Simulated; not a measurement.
# Charge state +1 of Sb_F in MgF2 (P4_2/mnm)

Wanted: the geometry of Sb_F at charge +1 in MgF2 (P4_2/mnm), and the states that it brings. We take a cell of 72 host atoms with 1 F taken out and 1 Sb put in.

Method: plane-wave PAW DFT, PBEsol; relaxation and single points of a defect supercell at fixed charge in a uniform background.

**1. Set-up**

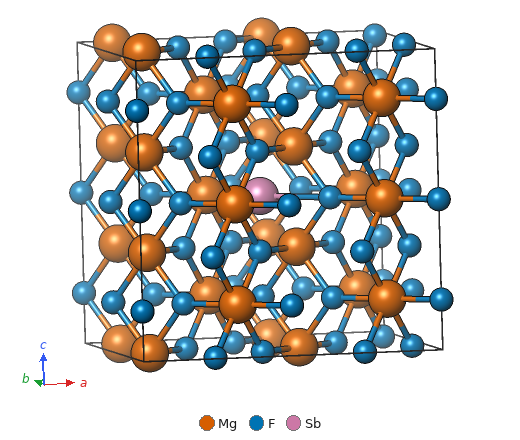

The starting structure, seen slightly off an axis (magnesium orange, fluorine blue, antimony pink). Bonds to atoms that aren't drawn are left out. Some periodic images of atoms are drawn too.

The cell holds 72 atoms: 24 Mg, 47 F and 1 Sb. Cell: a = 9.279 Å, b = 9.279 Å, c = 9.191 Å, α = 90.0°, β = 90.0°, γ = 90.0°. It derives from MgF2 (space group P4_2/mnm). Nearest the centre at fractional (0.402, 0.598, 0.500): Sb28 at 0.00 Å, Mg25 at 1.99 Å, Mg62 at 2.00 Å, Mg68 at 2.00 Å, F48 at 2.58 Å, F35 at 2.82 Å, F9 at 2.82 Å, F29 at 2.82 Å. The cell carries charge +1.

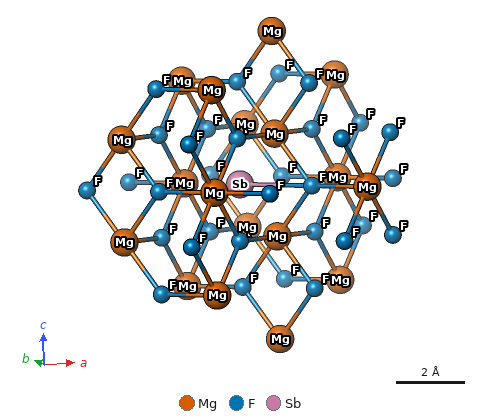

The atoms within 5 Å of the centre.

Coordinates:

```xyz
72
Lattice="9.2787 0.0000 0.0000 0.0000 9.2787 0.0000 0.0000 0.0000 9.1909" Properties=species:S:1:pos:R:3 pbc="T T T"
Mg    2.3197    2.3197    1.5318
Mg    0.0000    0.0000    0.0000
F     3.2315    3.2315    0.0000
F     3.7276    0.9118    1.5318
F     1.4079    1.4079    0.0000
F     0.9118    3.7276    1.5318
Mg    2.3197    2.3197    4.5955
Mg    0.0000    0.0000    3.0636
F     3.2315    3.2315    3.0636
F     3.7276    0.9118    4.5955
F     1.4079    1.4079    3.0636
F     0.9118    3.7276    4.5955
Mg    2.3197    2.3197    7.6591
Mg    0.0000    0.0000    6.1273
F     3.2315    3.2315    6.1273
F     3.7276    0.9118    7.6591
F     1.4079    1.4079    6.1273
F     0.9118    3.7276    7.6591
Mg    2.3197    6.9591    1.5318
Mg    0.0000    4.6394    0.0000
F     3.2315    7.8709    0.0000
F     3.7276    5.5512    1.5318
F     1.4079    6.0472    0.0000
F     0.9118    8.3669    1.5318
Mg    2.3197    6.9591    4.5955
Mg    0.0000    4.6394    3.0636
F     3.2315    7.8709    3.0636
Sb    3.7276    5.5512    4.5955
F     1.4079    6.0472    3.0636
F     0.9118    8.3669    4.5955
Mg    2.3197    6.9591    7.6591
Mg    0.0000    4.6394    6.1273
F     3.2315    7.8709    6.1273
F     3.7276    5.5512    7.6591
F     1.4079    6.0472    6.1273
F     0.9118    8.3669    7.6591
Mg    6.9591    2.3197    1.5318
Mg    4.6394    0.0000    0.0000
F     7.8709    3.2315    0.0000
F     8.3669    0.9118    1.5318
F     6.0472    1.4079    0.0000
F     5.5512    3.7276    1.5318
Mg    6.9591    2.3197    4.5955
Mg    4.6394    0.0000    3.0636
F     7.8709    3.2315    3.0636
F     8.3669    0.9118    4.5955
F     6.0472    1.4079    3.0636
F     5.5512    3.7276    4.5955
Mg    6.9591    2.3197    7.6591
Mg    4.6394    0.0000    6.1273
F     7.8709    3.2315    6.1273
F     8.3669    0.9118    7.6591
F     6.0472    1.4079    6.1273
F     5.5512    3.7276    7.6591
Mg    6.9591    6.9591    1.5318
Mg    4.6394    4.6394    0.0000
F     7.8709    7.8709    0.0000
F     8.3669    5.5512    1.5318
F     6.0472    6.0472    0.0000
F     5.5512    8.3669    1.5318
Mg    6.9591    6.9591    4.5955
Mg    4.6394    4.6394    3.0636
F     7.8709    7.8709    3.0636
F     8.3669    5.5512    4.5955
F     6.0472    6.0472    3.0636
F     5.5512    8.3669    4.5955
Mg    6.9591    6.9591    7.6591
Mg    4.6394    4.6394    6.1273
F     7.8709    7.8709    6.1273
F     8.3669    5.5512    7.6591
F     6.0472    6.0472    6.1273
F     5.5512    8.3669    7.6591
```

Screening for the image-charge correction: ε∞ = (2.03, 2.03, 2.06), ε0 = (5.73, 5.73, 4.84), from a response run on this crystal (DFPT, PBEsol) at that run's own cell.

The cell's shortest repeat is 9.2 Å.

The total moment is held at 1 μB.

**2. Relaxing the atoms, PBEsol**

Each atom starts 0.05 Å or so off its site in a random direction: a symmetric start keeps its symmetry, and would miss off-centre moves and Jahn–Teller distortions. Forces are taken at one point at (¼, ¼, ¼). The cell holds 1 electron fewer than the neutral one, with a uniform background that keeps it neutral on the whole. The electron count is odd, so at least one spin is unpaired; this run locks the moment at 1 μB.

qp1_M1.relax/input.yaml reads:

```yaml
crystal:
  lattice:
    - [4.63936861, 0.0, 0.0]
    - [0.0, 4.63936861, 0.0]
    - [0.0, 0.0, 3.06364118]
  atoms:
    - { symbol: Mg, position: [0.5, 0.5, 0.5] }
    - { symbol: Mg, position: [0.0, 0.0, 0.0] }
    - { symbol: F, position: [0.69653738, 0.69653738, 0.0] }
    - { symbol: F, position: [0.80346262, 0.19653738, 0.5] }
    - { symbol: F, position: [0.30346262, 0.30346262, 0.0] }
    - { symbol: F, position: [0.19653738, 0.80346262, 0.5] }
  supercell: [2, 2, 3]
  defects: [{ substitution: { at: 27, symbol: Sb } }]
total_charge: 1
basis:
  ecutwfc: 420
  xc_grid: 2
hamiltonian:
  xc: pbesol
  pseudopotentials: { kind: paw, paw: { folder: soft_1 }, xc_functional: pbe }
kpoints:
  mp_grid: { grid: [1, 1, 1], shift: [0.25, 0.25, 0.25] }
magnetization:
  spin_polarized: true
  initial_magnetization: 1
  spin_locking: { lock_magnetization: hard }
scf:
  occupations: { method: fixed }
  max_iter: 100
output:
  forces: true
  charged_corrections: { epsilon: [2.03, 2.03, 2.06], static_epsilon: [5.73, 5.73, 4.84] }
relax:
  f_tol: 0.02
  max_steps: 80
  random_displacement: { amplitude: 0.05, seed: 7308 }
checkpoint:
  write: "../qp1_M1.relax.run"
  compress: false
  write_wavefunctions: true
  write_every: 100000
```

The run is started by

```console
dft run input.yaml --threads 4 --pin off --max-ram 15073MiB --backend cpu --events-out ev --progress --plain --runs-dir out
```

Numbers of over 12 decimals in the logs are rounded to 6 here.

Output:

```text
[... repeated set-up lines and file paths are left out, and long positions are rounded to six places ...]
Engine: dft, x86_64-unknown-linux-gnu
Pseudopotentials: kind: paw
Pseudopotential: Mg, paw, valence charge 10, recommended cutoff 420 eV (normal), soft_1/Mg.paw
Pseudopotential: F, paw, valence charge 7, recommended cutoff 420 eV (normal), soft_1/F.paw
Pseudopotential: Sb, paw, valence charge 15, recommended cutoff 420 eV (normal), soft_1/Sb.paw
Functional definition: PBEsol
  exchange = pbesol_x
  correlation = pbesol_c
Crystal: 72 atoms, lattice volume = 791.292 Å³
Basis set: ecut = 420 eV, 15483 PW (Γ), exchange–correlation on 128×128×128 points (8 copies of the dense FFT grid, shifted against one another)
Bands: 364, of which v1, the nominal top of the filled ones, is band 292 counted from 1 (291 counted from 0)
Symmetry: 1 space group operations
k-points: 1
Non-local potential: Mg, projectors of the file, l = 0: 3, l = 1: 2, l = 2: 1
Non-local potential: F, projectors of the file, l = 0: 2, l = 1: 2, l = 2: 1
Non-local potential: Sb, projectors of the file, l = 0: 2, l = 1: 2, l = 2: 2, l = 3: 1
PAW form: soft (Blöchl's): semilocal exchange-correlation on the pseudo side does not see the compensation charge
PAW frozen core: Mg, regenerated for the run's functional, and the local potential with it (the file was generated under x = pbe(κ = 0.804, μ = 0.219515), c = pbe(β = 0.066725))
PAW frozen core: F, regenerated for the run's functional, and the local potential with it (the file was generated under x = pbe(κ = 0.804, μ = 0.219515), c = pbe(β = 0.066725))
PAW frozen core: Sb, regenerated for the run's functional, and the local potential with it (the file was generated under x = pbe(κ = 0.804, μ = 0.219515), c = pbe(β = 0.066725))
PAW one-centre angular grid: Mg, 110 points (default); XC on 64 Gauss nodes
PAW one-centre angular grid: F, 110 points (default); XC on 64 Gauss nodes
PAW one-centre angular grid: Sb, 590 points (default); XC on 64 Gauss nodes
Initial density: superposition of atomic densities (chi_scale 0.1, normalization cell, long waves 17 % of neutral atoms scaled as one to the charged cell's electrons (reshape's long-wave potential 1.17 eV rms, cloud 1.98 Å wide))
Starting moments: Σ|m| = 1 μB on 72 of 72 sites
Initial wavefunctions: pseudopotential atomic-orbital guess
Functional: x = pbesol(κ = 0.804, μ = 0.123457), c = pbesol(β = 0.046)
SCF iter   1: F=—  HF=-90074.154331 eV  |F-HF|=—  |Δ(HF+E_count)|=         —  Δρ=7.00e-2 (↑6.55e-2 ↓7.00e-2)  dr2=1.80e2  dr2_m=3.12e-1  M=1.000 μB ∫|m|=1.049 μB  β_m=0.30  ethr=3.10e-3  ⟨swp⟩=6.0  Hψ=2988  notcnv=0  defer=134
preconditioner: auto → Resta (q_TF=auto, 2.593 Å⁻¹)  ε∞=3.1  [insulator: Δε(μ)=0.124 eV  Ē_g=17.660 eV  n_scr=250 (ndim 8)  ℏωp=25.8 eV  f_vac=0.004  ε∞_Penn≈3.1]
spin=Collinear: Resta preconditioning applied to the charge; magnetization (m = ρ↑ − ρ↓) channel mixes plain (no charge-response kernel on spin).
SCF iter   2: F=—  HF=-90037.925770 eV  |F-HF|=—  |Δ(HF+E_count)|=    3.62e1  Δρ=3.94e-2 (↑3.60e-2 ↓3.94e-2)  dr2=4.79e1  dr2_m=2.13e-1  M=1.000 μB ∫|m|=1.062 μB  β_m=0.41  ethr=3.10e-3  ⟨swp⟩=3.0  Hψ=1330  notcnv=0  defer=141
SCF iter   3: F=—  HF=-90027.899634 eV  |F-HF|=—  |Δ(HF+E_count)|=    1.00e1  Δρ=2.08e-2 (↑1.83e-2 ↓2.08e-2)  dr2=9.96e0  dr2_m=2.21e-1  M=1.000 μB ∫|m|=1.136 μB  β_m=0.47  ethr=3.10e-3  ⟨swp⟩=3.0  Hψ=1328  notcnv=0  defer=141
SCF iter   4: F=—  HF=-90026.067119 eV  |F-HF|=—  |Δ(HF+E_count)|=    1.83e0  Δρ=8.74e-3 (↑8.36e-3 ↓8.74e-3)  dr2=2.43e0  dr2_m=6.27e-2  M=1.000 μB ∫|m|=1.110 μB  β_m=0.61  ethr=1.71e-3  ⟨swp⟩=2.0  Hψ=1103  notcnv=0  defer=141
SCF iter   5: F=—  HF=-90025.597107 eV  |F-HF|=—  |Δ(HF+E_count)|=   4.70e-1  Δρ=2.84e-3 (↑2.76e-3 ↓2.84e-3)  dr2=2.59e-1  dr2_m=1.54e-3  M=1.000 μB ∫|m|=1.083 μB  β_m=0.64  ethr=4.16e-4  ⟨swp⟩=3.0  Hψ=1053  notcnv=0  defer=141
SCF iter   6: F=—  HF=-90025.672381 eV  |F-HF|=—  |Δ(HF+E_count)|=   7.53e-2  Δρ=6.21e-3 (↑6.21e-3 ↓4.50e-3)  dr2=1.04e0  dr2_m=9.11e-3  M=1.000 μB ∫|m|=1.204 μB  β_m=0.49  ethr=4.44e-5  ⟨swp⟩=3.0  Hψ=1168  notcnv=0  defer=141  recentre
SCF iter   7: F=—  HF=-90025.595428 eV  |F-HF|=—  |Δ(HF+E_count)|=   7.70e-2  Δρ=1.11e-3 (↑1.11e-3 ↓1.10e-3)  dr2=2.52e-2  dr2_m=3.07e-3  M=1.000 μB ∫|m|=1.134 μB  β_m=0.54  ethr=4.44e-5  ⟨swp⟩=3.0  Hψ=888  notcnv=0  defer=141
SCF iter   8: F=—  HF=-90025.615751 eV  |F-HF|=—  |Δ(HF+E_count)|=   2.03e-2  Δρ=2.53e-3 (↑2.53e-3 ↓1.95e-3)  dr2=1.87e-2  dr2_m=3.30e-2  M=1.000 μB ∫|m|=1.443 μB  β_m=0.54  ethr=4.32e-6  ⟨swp⟩=3.0  Hψ=1134  notcnv=0  defer=141
SCF iter   9: F=—  HF=-90025.667197 eV  |F-HF|=—  |Δ(HF+E_count)|=   5.14e-2  Δρ=3.58e-3 (↑3.58e-3 ↓2.67e-3)  dr2=1.14e-1  dr2_m=5.22e-2  M=1.000 μB ∫|m|=1.740 μB  β_m=0.77  ethr=3.21e-6  ⟨swp⟩=3.0  Hψ=1279  notcnv=0  defer=141  recentre
SCF iter  10: F=—  HF=-90025.683023 eV  |F-HF|=—  |Δ(HF+E_count)|=   1.58e-2  Δρ=2.31e-3 (↑2.31e-3 ↓1.34e-3)  dr2=2.78e-2  dr2_m=1.90e-2  M=1.000 μB ∫|m|=1.657 μB  β_m=0.79  ethr=3.21e-6  ⟨swp⟩=4.0  Hψ=1424  notcnv=0  defer=141
SCF iter  11: F=—  HF=-90025.719525 eV  |F-HF|=—  |Δ(HF+E_count)|=   3.65e-2  Δρ=1.01e-3 (↑1.01e-3 ↓4.71e-4)  dr2=1.61e-2  dr2_m=1.18e-3  M=1.000 μB ∫|m|=1.721 μB  β_m=0.73  ethr=3.21e-6  ⟨swp⟩=4.0  Hψ=1660  notcnv=0  defer=141
SCF iter  12: F=—  HF=-90025.725369 eV  |F-HF|=—  |Δ(HF+E_count)|=   5.84e-3  Δρ=8.07e-4 (↑8.07e-4 ↓7.00e-4)  dr2=1.83e-2  dr2_m=5.62e-4  M=1.000 μB ∫|m|=1.772 μB  β_m=0.86  ethr=2.76e-6  ⟨swp⟩=3.0  Hψ=1350  notcnv=0  defer=141
SCF iter  13: F=—  HF=-90025.719155 eV  |F-HF|=—  |Δ(HF+E_count)|=   6.21e-3  Δρ=7.47e-4 (↑7.31e-4 ↓7.47e-4)  dr2=7.02e-3  dr2_m=2.64e-3  M=1.000 μB ∫|m|=1.827 μB  β_m=0.78  ethr=2.76e-6  ⟨swp⟩=3.0  Hψ=1277  notcnv=0  defer=141
SCF iter  14: F=—  HF=-90025.722995 eV  |F-HF|=—  |Δ(HF+E_count)|=   3.84e-3  Δρ=2.28e-4 (↑1.92e-4 ↓2.28e-4)  dr2=1.45e-4  dr2_m=2.90e-4  M=1.000 μB ∫|m|=1.830 μB  β_m=0.89  ethr=1.20e-6  ⟨swp⟩=3.0  Hψ=1489  notcnv=0  defer=141
SCF iter  15: F=—  HF=-90025.723946 eV  |F-HF|=—  |Δ(HF+E_count)|=   9.51e-4  Δρ=1.72e-4 (↑5.59e-5 ↓1.72e-4)  dr2=2.66e-4  dr2_m=6.28e-5  M=1.000 μB ∫|m|=1.808 μB  β_m=0.95  ethr=2.49e-8  ⟨swp⟩=4.0  Hψ=1859  notcnv=0  defer=141
SCF iter  16: F=—  HF=-90025.723974 eV  |F-HF|=—  |Δ(HF+E_count)|=   2.76e-5  Δρ=1.49e-4 (↑1.49e-4 ↓2.60e-5)  dr2=1.79e-4  dr2_m=4.84e-5  M=1.000 μB ∫|m|=1.807 μB  β_m=0.97  ethr=2.49e-8  ⟨swp⟩=3.0  Hψ=1582  notcnv=0  defer=141
[...]
relax step  18: F+E_penalty+E_count = -90037.31308198 eV  Δ(F+E_penalty+E_count) = -1.720e-1 eV  max|allowed force component| = 3.407e-1 eV/Å  Δτ_max = 0.1956 Å  (7 SCF iters, dr2 threshold 4.92e-5 eV, accepted)
relax step  19: F+E_penalty+E_count = -90037.38843586 eV  Δ(F+E_penalty+E_count) = -7.535e-2 eV  max|allowed force component| = 5.612e-1 eV/Å  Δτ_max = 0.1931 Å  (6 SCF iters, dr2 threshold 5.34e-5 eV, accepted)
relax step  20: F+E_penalty+E_count = -90037.44824169 eV  Δ(F+E_penalty+E_count) = -5.981e-2 eV  max|allowed force component| = 3.229e-1 eV/Å  Δτ_max = 0.0613 Å  (6 SCF iters, dr2 threshold 1.00e-4 eV, accepted)
relax step  21: F+E_penalty+E_count = -90037.47070132 eV  Δ(F+E_penalty+E_count) = -2.246e-2 eV  max|allowed force component| = 2.162e-1 eV/Å  Δτ_max = 0.0296 Å  (5 SCF iters, dr2 threshold 3.45e-5 eV, accepted)
relax step  22: F+E_penalty+E_count = -90037.45612626 eV  Δ(F+E_penalty+E_count) = +1.458e-2 eV  max|allowed force component| = 3.734e-1 eV/Å  Δτ_max = 0.2000 Å  (6 SCF iters, dr2 threshold 1.55e-5 eV, rejected (line search))
relax step  23: F+E_penalty+E_count = -90037.49600874 eV  Δ(F+E_penalty+E_count) = -2.531e-2 eV  max|allowed force component| = 5.708e-2 eV/Å  Δτ_max = 0.0864 Å  (9 SCF iters, accepted)
SCF iter   1: F=—  HF=-90037.498612 eV  |F-HF|=—  |Δ(HF+E_count)|=         —  Δρ=7.12e-4 (↑7.05e-4 ↓7.12e-4)  dr2=8.91e-3  dr2_m=5.20e-5  M=1.000 μB ∫|m|=1.059 μB  β_m=0.30  ethr=1.84e-5  ⟨swp⟩=5.0  Hψ=1545  notcnv=0  defer=141
SCF iter   2: F=—  HF=-90037.497335 eV  |F-HF|=—  |Δ(HF+E_count)|=   1.28e-3  Δρ=4.91e-4 (↑4.84e-4 ↓4.91e-4)  dr2=3.92e-3  dr2_m=2.36e-5  M=1.000 μB ∫|m|=1.059 μB  β_m=0.58  ethr=1.53e-6  ⟨swp⟩=2.0  Hψ=1318  notcnv=0  defer=141
SCF iter   3: F=—  HF=-90037.496559 eV  |F-HF|=—  |Δ(HF+E_count)|=   7.76e-4  Δρ=7.24e-5 (↑7.12e-5 ↓7.24e-5)  dr2=9.60e-5  dr2_m=4.71e-7  M=1.000 μB ∫|m|=1.059 μB  β_m=0.71  ethr=6.72e-7  ⟨swp⟩=2.5  Hψ=1182  notcnv=0  defer=141
SCF iter   4: F=—  HF=-90037.498418 eV  |F-HF|=—  |Δ(HF+E_count)|=   1.86e-3  Δρ=3.03e-5 (↑3.01e-5 ↓3.03e-5)  dr2=1.53e-5  dr2_m=2.22e-8  M=1.000 μB ∫|m|=1.059 μB  β_m=0.64  ethr=1.65e-8  ⟨swp⟩=2.0  Hψ=1177  notcnv=0  defer=134
SCF iter   5: F=—  HF=-90037.498416 eV  |F-HF|=—  |Δ(HF+E_count)|=   2.52e-6  Δρ=7.68e-6 (↑7.68e-6 ↓7.67e-6)  dr2=1.11e-6  dr2_m=9.65e-9  M=1.000 μB ∫|m|=1.059 μB  β_m=0.78  ethr=2.63e-9  ⟨swp⟩=2.0  Hψ=1129  notcnv=0  defer=134
SCF iter   6: F=-90037.498416 eV  HF=-90037.498416 eV  |F-HF|=5.91e-9  |Δ(HF+E_count)|=   3.43e-7  Δρ=2.12e-6 (↑2.10e-6 ↓2.12e-6)  dr2=9.71e-8  dr2_m=5.49e-10  M=1.000 μB ∫|m|=1.059 μB  ethr=1.72e-11  ⟨swp⟩=3.0  Hψ=2887  notcnv=0
SCF 24 converged in 6 iterations: F = -90037.498416 eV  dr2 = 9.71e-8
relax step  24: F+E_penalty+E_count = -90037.49841629 eV  Δ(F+E_penalty+E_count) = -2.408e-3 eV  max|allowed force component| = 1.423e-2 eV/Å  Δτ_max = 0.0185 Å  (6 SCF iters, accepted)
NSCF: frozen V_eff on 1 k-points
the band table was solved once a step of the walk had ended and its energy, with any forces and stress, was formed, with the checks that follow a solve (2983 applications of the Hamiltonian). They found nothing against the state; [...]
SCF converged after 6 iterations
Stability checked in part: among states of this total moment the steps that led to this state did not find it unstable. No probe was made; neither looks for a lower state of another moment (fixed_total_moment; see scf.lower_state_search)
Magnetization: 1.0000 μB (292.0000 up, 291.0000 down)
Absolute magnetization: 1.0583 μB (∫|ρ↑−ρ↓|, with the PAW one-centre terms)
Spin contamination: 0.0024 ħ² per cell (⟨S²⟩ above its minimum at these occupations)
Per-site moments (μB) at R_I (Å): [(0.000164357, 0.819121), (1.2446463817553008e-5, 0.814233), (0.000159802, 0.815289), [... 69 left out ...]
Free energy (F): -90037.498416 eV
Harris-Foulkes:  -90037.498416 eV  (|F-HF|=5.91e-9)
Internal energy: -90037.498416 eV  (E = F + TS)
E sigma→0 (E₀):  -90037.498416 eV
Fermi energy:    6.976912 (↑ 6.976912, ↓ 6.487439) eV
--- Per-component energies (eV) ---
  E_band       = -9832.790335
  E_kinetic    = 11216.618937
  E_local      = -66765.419711  (includes V_loc(G=0)·N_el)
  E_nonlocal   = 9191.174271
  E_hartree    = 23434.597671
  E_xc         = -4326.823612
  E_vxc        = -5552.944613  (∫ρ·V_xc dr)
  E_paw        = -20741.401442  (= ΣΔE_a)
  E_vpaw       = -4791.449368  (= ΣTr[D̂ρ^β])
  E_aug_tail   = 0.028121  (compensation charges beyond the density's cutoff)
  E_ewald      = -42050.012007
  E_core_change = 3.739356  (= ΣΔE_core)
  E_smearing   = -0.000000  (= −TS)
  E_closure    = -0.000000  (closes the sum)
  E_deformation_potential = 13.291366  (in the stress; not in F)
  Σ components = -90037.498416   (vs F -90037.498416, Δ=0.00e0)
--- Forces (eV/Å), atoms counted from 1 ---
  atom   1  Mg     0.00065579     0.00230110     0.00164476
  atom   2  Mg     0.00514480    -0.00136454     0.00181426
  [... 12 atoms left out ...]
  atom  15  F     -0.00138605    -0.01063897     0.00329269
  [... 9 atoms left out ...]
  atom  25  Mg    -0.00316836    -0.00289752     0.00455863
  [... 2 atoms left out ...]
  atom  28  Sb    -0.00691040     0.01000504     0.01422956
  atom  29  F      0.00181878    -0.00100531     0.00501761
  [... 3 atoms left out ...]
  atom  33  F     -0.00417537    -0.00802111    -0.00514656
  [... 1 atom left out ...]
  atom  35  F      0.00033048    -0.00238323    -0.00979757
  [... 12 atoms left out ...]
  atom  48  F      0.00756844    -0.00601492     0.00040300
  [... 13 atoms left out ...]
  atom  62  Mg    -0.00363023     0.00278616     0.00812557
  [... 5 atoms left out ...]
  atom  68  Mg    -0.00803678     0.00260050    -0.00696081
  [... 2 atoms left out ...]
  atom  71  F      0.00398832    -0.00074989     0.00370835
  [... 1 atom left out ...]
  max |Σ_I F_I| component: 1.93e-4 eV/Å
--- Charged-cell corrections in eV (Makov–Payne, q = +1.000 e, ε = [5.730, 5.730, 4.840]) ---
  F (periodic)     = -90037.498416  (uncorrected; the corrections below are reported, never added to it)
  E_corr1          = +0.406973  (monopole, q²α_M/2ε̄L, of the cell on which ε is isotropic)
  F Makov-Payne    = -90037.091444  (F + E_corr1; no measured alignment; for a localised charge, not one spread in a band: unchecked)
  no potential alignment in this run, which stands beside a crystal: run the host's input off dft write-host-input, and read the two finished runs by dft place-levels (neither reads a slab, a wire or a sheet, whose cell leaves a vacuum)
--- Band table (eV) ---
  k-point 0 ↑: bands = ["-68.2637", "-68.1465", "-67.9448", "-67.9419", [... 356 left out ...] "18.1244", "18.1893", "18.2476", "18.2727"]
  k-point 0 ↓: bands = ["-68.2647", "-68.1465", "-67.9429", "-67.9418", [... 356 left out ...] "18.1405", "18.2079", "18.2600", "18.2882"]
--- Relaxed structure (24 steps of the walk, 22 accepted, 0 SCFs on fresh bases) ---
  F+E_penalty+E_count = -90037.49841629 eV   max|allowed force component| = 1.423e-2 eV/Å
  atoms:
    - { symbol: Mg, position: [0.257701, 0.248704, 0.162984] }
    - { symbol: Mg, position: [0.007841, 0.001640, 0.000587] }
    [... 12 atoms left out ...]
    - { symbol: F, position: [0.356513, 0.358577, 0.660344] }
    [... 9 atoms left out ...]
    - { symbol: Mg, position: [0.061082, 0.736896, 0.503943] }
    [... 2 atoms left out ...]
    - { symbol: Sb, position: [0.344745, 0.667149, 0.493918] }
    - { symbol: F, position: [0.101159, 0.665383, 0.302572] }
    [... 3 atoms left out ...]
    - { symbol: F, position: [0.355142, 0.863234, 0.693135] }
    [... 1 atom left out ...]
    - { symbol: F, position: [0.111677, 0.654943, 0.696081] }
    [... 12 atoms left out ...]
    - { symbol: F, position: [0.608892, 0.403870, 0.499199] }
    [... 13 atoms left out ...]
    - { symbol: Mg, position: [0.517319, 0.486849, 0.322165] }
    [... 5 atoms left out ...]
    - { symbol: Mg, position: [0.524132, 0.492677, 0.675004] }
    [... 2 atoms left out ...]
    - { symbol: F, position: [0.664493, 0.651886, 0.671662] }
    [... 1 atom left out ...]
```

It took 12 min on 4 threads of Intel Xeon Platinum 8175M at 2.50GHz (Skylake/Cascade Lake), shared host; peak memory 3.3 GiB.

(Continued in part 2 of 2.)

[Logs are printed without paths, hosts, clocks, repeated set-up lines and the standing remarks that a program may print on its own settings, such as how far it seeks lower states.]

[Hosts, paths, dates, database ids (printed as entryN), source tags and the programs' standing remarks are cut or masked in the printed files.]

[A defect's name tells the site on which it was built; relaxed atoms can leave that site.]

[For some hosts the program warned that the k-mesh of the response run may be too coarse for force constants and the static dielectric constant; such warnings are not shown here.]
